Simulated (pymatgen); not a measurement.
# Rb₂O: X-ray and neutron lines compared

Rb₂O in the trigonal space group R3̄m; a = 4.325 Å and c = 17.817 Å (computed by DFT). The two patterns below are simulations from the same structure, for Mo Kα radiation (0.7107 Å) and neutrons of 1.5402 Å (without magnetic scattering). The axis Q = 4π sin θ/λ doesn’t depend on the wavelength, so lines of the same planes stand at the same place.

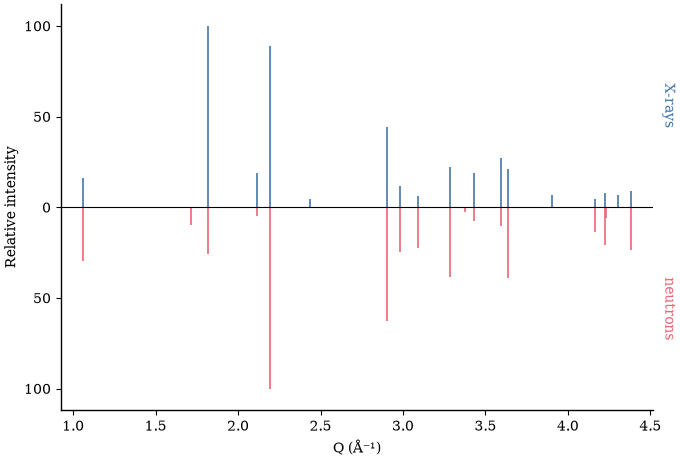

In the range that both cover, (012) (d = 3.453 Å) is the strongest line with X-rays and (104) (d = 2.867 Å) with neutrons. (012) goes from 100 % with X-rays to 26 % with neutrons. X-rays scatter from electrons, so Rb with 37 of them outweighs O with 8, and the atoms' scattering falls off towards high Q. Neutrons scatter from nuclei, without such a fall-off, and with scattering lengths that have nothing to do with the number of electrons: 7.1 fm for Rb and 5.8 fm for O. Both patterns are scaled to their strongest line in the range shown, and some weak lines are left out. This is not the usual form of Rb₂O, which has the space group Fm3̄m.

Wall times of the underlying runs (pymatgen, Rb2O), all on 1 thread of Arm Neoverse V2, shared host:

| run | wall time |
| --- | --- |
| X-ray powder pattern | 1.2 s |
| neutron powder pattern | 1.2 s |
